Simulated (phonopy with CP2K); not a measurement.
# How the atoms of HfO₂ vibrate

HfO₂ in the tetragonal space group P4₂/nmc; a = 3.531 Å and c = 5.080 Å. Drawn are two of the zone-centre modes. The arrows give direction and relative size of each atom's displacement. Modes computed with LDA in CP2K and phonopy by finite displacements in a 1 × 1 × 1 supercell.

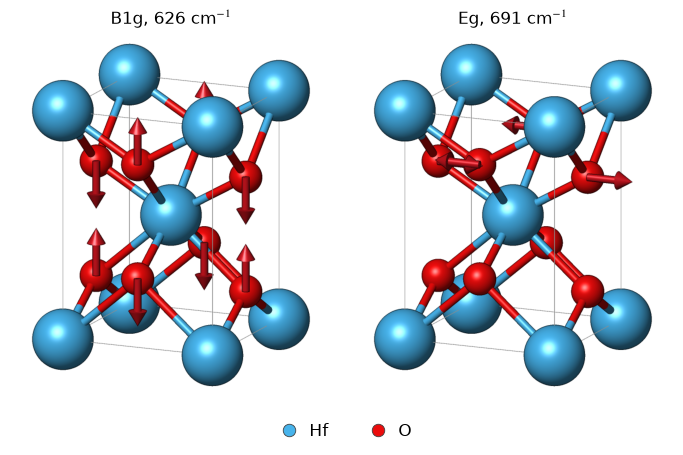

- The B1g mode at 626 cm⁻¹: O has 97 % of the kinetic energy.
- The Eg mode at 691 cm⁻¹ is twofold, so the motion can also point elsewhere; in it O has 99 % of the kinetic energy.

Pure HfO₂ takes this form only at high temperature.

Cost of the run (CP2K, forces on displaced supercells, LDA, HfO2, 6 atoms, k-mesh 6×6×4, basis DZVP-MOLOPT-SR-GTH, supercell 1×1×1): 2.8 min of wall time on 4 threads of Arm Neoverse V1, shared host.
